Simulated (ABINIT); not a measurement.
# CsSnBr₃: electron bands

CsSnBr₃ (space group Pm3̄m, No. 221), a = 5.839 Å. The plot shows bands taken from a PBE calculation by ABINIT (a plane-wave cutoff of 1034 eV). Dots are the computed points. Zero is the top of the valence band.

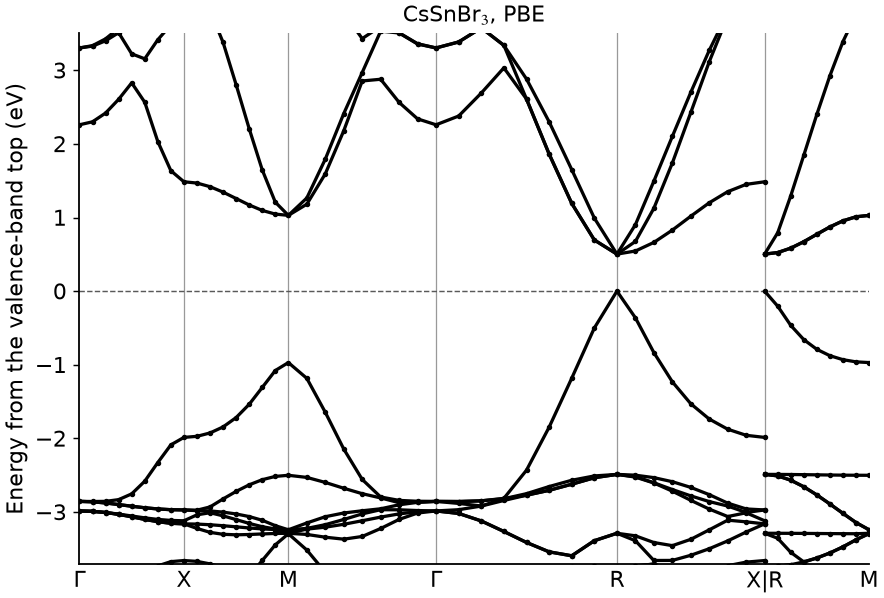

**Where on the path does the valence band peak?** At R.

**Where does the lowest empty state lie?** At R.

**Is the gap on this path direct, and how large is it?** Direct, 0.50 eV.

The run leaves out spin–orbit coupling, which for Sn splits and shifts bands noticeably.

Measured cost of this study's runs, whether or not they are used above (ABINIT, PBE, CsSnBr3, 5 atoms, cutoff 38 Ha), all on 8 MPI ranks of Intel Xeon Platinum 8488C (Sapphire Rapids), shared host:

| run | k-mesh | wall time |
| --- | --- | --- |
| SCF | 4×4×4 | 93 s |
| bands | – | 2.7 min |

Each time is that of one step. Some steps read the files of earlier runs, which need not all be listed here.
